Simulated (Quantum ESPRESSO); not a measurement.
# CrCuO2: orders under volume, part 2 of 2

How does volume change the magnetic state of CrCuO2?

Quantum ESPRESSO 7.5; PBEsol with U = 3.5 eV on Cr d and U = 6 eV on Cu d (ortho-atomic projectors); plane waves with GBRV 1.5 PBEsol potentials, no spin-orbit coupling.

So far, absolute magnetization (μB): step 2 (volume 0.94, ferro ++) 3.14; step 3 (Kohn–Sham states 32, start moments [3.0, -1.0, 0.0, 0.0] μB) 3.14.

### Step 5. Volume 1.1, ferro ++

File pw.in:

```
&CONTROL
  calculation = 'scf'
  prefix = 'pwscf'
  outdir = './tmp'
  pseudo_dir = './pseudo'
  disk_io = 'nowf'
  tprnfor = .true.
  tstress = .true.
/
&SYSTEM
  ibrav = 0
  nat = 4
  ntyp = 3
  ecutwfc = 40
  ecutrho = 280
  nbnd = 33
  occupations = 'smearing'
  smearing = 'fd'
  degauss = 0.00999582
  nspin = 2
  starting_magnetization(1) = 0.2143
  starting_magnetization(2) = 0.0526
  starting_magnetization(3) = 0
/
&ELECTRONS
  conv_thr = 8d-09
  electron_maxstep = 150
  mixing_beta = 0.3
/
ATOMIC_SPECIES
Cr     51.9961 cr_pbesol_v1.5.uspp.F.UPF
Cu     63.5460 cu_pbesol_v1.2.uspp.F.UPF
O      15.9990 o_pbesol_v1.2.uspp.F.UPF
CELL_PARAMETERS bohr
   2.9001453880    1.6743997205   11.1191422020
  -2.9001453880    1.6743997205   11.1191422020
   0.0000000000   -3.3487994409   11.1191422020
ATOMIC_POSITIONS crystal
Cr      0.5000000000    0.5000000000    0.5000000000
Cu      0.0000000000    0.0000000000    0.0000000000
O       0.1079200000    0.1079200000    0.1079200000
O       0.8920800000    0.8920800000    0.8920800000
K_POINTS automatic
8 8 8 0 0 0
HUBBARD {ortho-atomic}
U Cr-3d 3.5000
U Cu-3d 6.0000
```

Launch:

```bash
> OMP_NUM_THREADS=1 mpirun -n 2 pw.x -nk 2 -in pw.in > pw.out
```

The log of the run:

```text
     [... lines left out ...]
Program PWSCF v.7.5 starts
     [... lines left out ...]
     number of atoms/cell      =            4
     [... lines left out ...]
     number of electrons       =        45.00
     number of Kohn-Sham states=           33
     kinetic-energy cutoff     =      40.0000  Ry
     charge density cutoff     =     280.0000  Ry
     scf convergence threshold =      8.0E-09
     [... lines left out ...]
     12 Sym. Ops., with inversion, found
     [... lines left out ...]
     number of k points=    65  Fermi-Dirac smearing, width (Ry)=  0.0100
     [... lines left out ...]
     iteration # 16     ecut=    40.00 Ry     beta= 0.30
     [... lines left out ...]
     Magnetic moment per site  (integrated on atomic sphere of radius R)
     atom   1 (R=0.138)  charge= 11.0285  magn=  2.6012
     atom   2 (R=0.128)  charge= 16.4449  magn= -0.0068
     atom   3 (R=0.128)  charge=  5.2403  magn= -0.0641
     atom   4 (R=0.128)  charge=  5.2403  magn= -0.0641
     [... lines left out ...]
     Tr[ns(  1)] (up, down, total) =   3.60856  0.50019  4.10875
     [... lines left out ...]
     Tr[ns(  2)] (up, down, total) =   4.76558  4.77544  9.54102
     [... lines left out ...]
     the Fermi energy is     9.9919 ev
!    total energy              =    -643.23547482 Ry
     estimated scf accuracy    <          3.1E-09 Ry
     smearing contrib. (-TS)   =      -0.00002691 Ry
     [... lines left out ...]
     total magnetization       =     3.00 Bohr mag/cell
     absolute magnetization    =     3.31 Bohr mag/cell
     convergence has been achieved in  16 iterations
     [... lines left out ...]
     Total force =     0.024256     Total SCF correction =     0.000007
     [... lines left out ...]
          total   stress  (Ry/bohr**3)                   (kbar)     P=     -120.28
     [... lines left out ...]
```

The job ended after 3.4 min (2 MPI ranks of Intel Xeon 6975P-C (Granite Rapids), shared host; peak memory 0.41 GiB).

This step gave:

```yaml
smearing_term_ts: 3.66e-4 eV
pressure: -12.03 GPa
magnetization: 3 μB
absolute_magnetization: 3.315 μB
final_state: ferromagnetic
largest_moment: 2.601 μB
```

The typed signs were not kept.

### Step 6. A faulty input

As a test, an input with a fault in it is run.

Edit pw.in of step 5 so:

```diff
@@ -23,6 +23,5 @@
   starting_magnetization(3) = 0
-/
 &ELECTRONS
   conv_thr = 8d-09
-  electron_maxstep = 150
+  electron_maxstep = 60
   mixing_beta = 0.3
@@ -33,6 +32,6 @@
 O      15.9990 o_pbesol_v1.2.uspp.F.UPF
-CELL_PARAMETERS bohr
-   2.9001453880    1.6743997205   11.1191422020
-  -2.9001453880    1.6743997205   11.1191422020
-   0.0000000000   -3.3487994409   11.1191422020
+CELL_PARAMETERS angstrom
+   1.4867000000    0.8583466452    5.7000000000
+  -1.4867000000    0.8583466452    5.7000000000
+   0.0000000000   -1.7166932904    5.7000000000
 ATOMIC_POSITIONS crystal
```

The log of the run:

```text
     [... lines left out ...]
Program PWSCF v.7.5 starts
     Error in routine  read_namelists (1):
      bad line in namelist &system: "&ELECTRONS" (error could be in the previous line)
 %%%%%%%%%%%%%%%%%%%%%%%%%%%%%%%%%%%%%%%%%%%%%%%%%%%%%%%%%%%%%%%%%%%%%%%%%%%%%%
     stopping ...
```

Wall time 0.63 s (2 MPI ranks); peak memory 0.05 GiB.

The input was rejected at the start.

The program's message: “read_namelists (1): bad line in namelist &system: "&ELECTRONS" (error could be in the previous line)”

The fault put into the input: a namelist without its slash.

### Step 7. Trends

The runs not shown differ from these in the moved quantity alone.

States, by row:

```
volume       ferro ++       ferri +-  no spin polarisation
  0.94  ferromagnetic  ferromagnetic          non-magnetic
  0.97  ferromagnetic  ferromagnetic          non-magnetic
     1  ferromagnetic  ferromagnetic          non-magnetic
  1.03  ferromagnetic  ferromagnetic          non-magnetic
  1.06  ferromagnetic  ferromagnetic          non-magnetic
   1.1  ferromagnetic  ferromagnetic          non-magnetic
```

The largest site moment, ferro ++ = ferri +- by volume:

```csv
volume (factor),"largest site moment, ferro ++ = ferri +- (μB)"
0.9400,2.44
0.9700,2.47
1.0000,2.50
1.0300,2.53
1.0600,2.56
1.1000,2.60
```

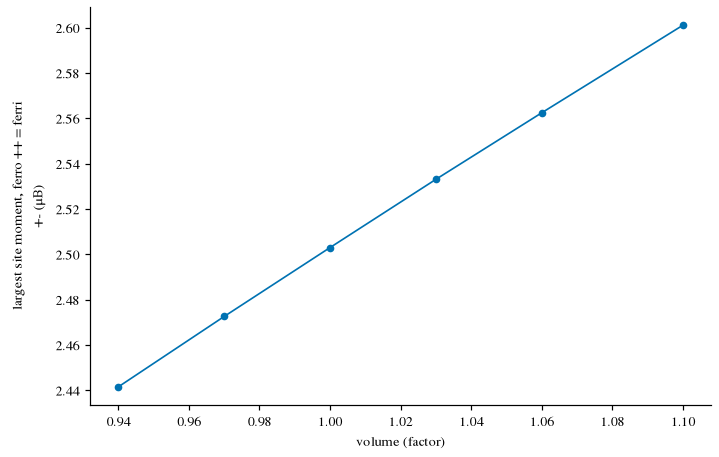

Largest site moment, ferro ++ = ferri +- against volume.

Table of energy less that of the parallel start by volume; values in meV a seeded atom:

```csv
volume (factor),ferri +-,no spin polarisation
0.9400,-1.3e-5,1589
0.9700,8.5e-6,1631
1.0000,-5.0e-6,1670
1.0300,1.7e-6,1707
1.0600,3.9e-6,1740
1.1000,-4.3e-6,1782
```

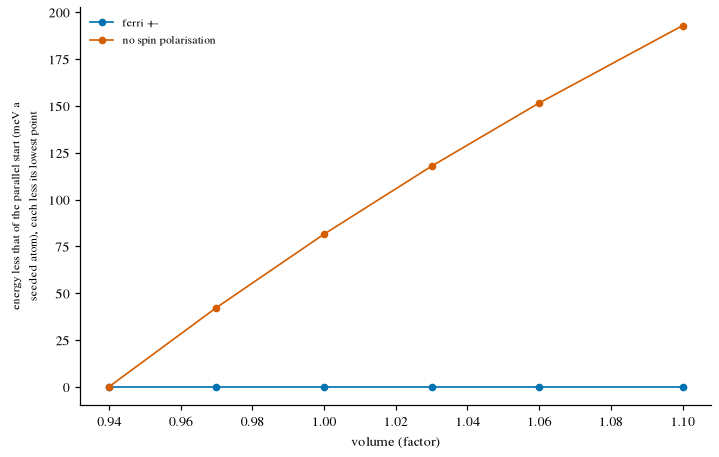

Energy less that of the parallel start against volume. Each curve is drawn from its own lowest point.

The energy over the lowest by volume; values in meV an atom:

```
volume (factor)  ferro ++  ferri +-  no spin polarisation
         0.9400      35.7      35.7                   830
         0.9700      11.1      11.1                   827
         1.0000         0         0                   835
         1.0300     0.497     0.497                   854
         1.0600      10.8      10.8                   881
         1.1000      37.1      37.1                   928
```

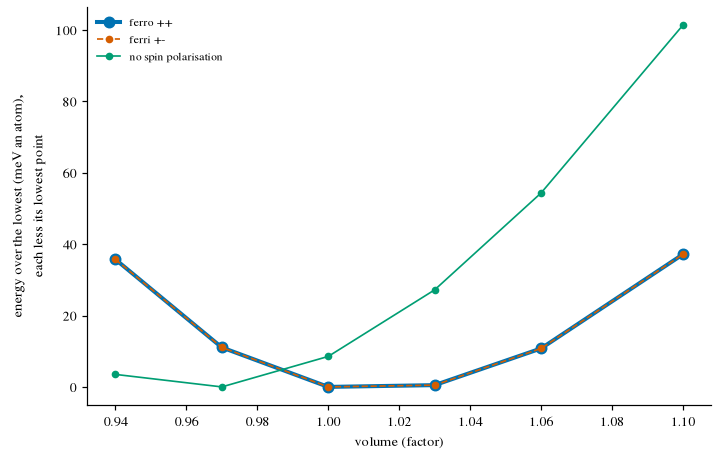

Energy over the lowest against volume. Each curve is drawn from its own lowest point.

### Step 8. What came out

```yaml
moment_parallel_start: 2.44 to 2.60 μB
states_met_from_these_starts: ferromagnetic
```

The moment of the parallel start goes from 2.44 μB at 0.94 to 2.60 μB at 1.1. The net moment of the cell goes from 3 to 3 μB. The radius of the spheres follows the nearest distance, so part of the change of the site moments is the spheres'. Some or all runs of the second start lost their moments or typed signs, and their energies are those of the state reached. The largest moment of the start ferri +- lies between 2.44 and 2.60 μB. Energies are free energies at an electronic temperature of 1580 K, which lowers moments and differences where the moments are itinerant.

[Logs and program files are shortened in this print: banners, set-up blocks, solver, clock and traceback lines can be left out without a mark of their own.]

[Logs are printed without paths, hosts, clocks, repeated set-up lines and the standing remarks that a program may print on its own settings, such as how far it seeks lower states.]

[Hosts, paths, dates, database ids (printed as entryN), source tags and the programs' standing remarks are cut or masked in the printed files.]

[Where a cell is said to come from a database of computed structures, the database is the Materials Project.]
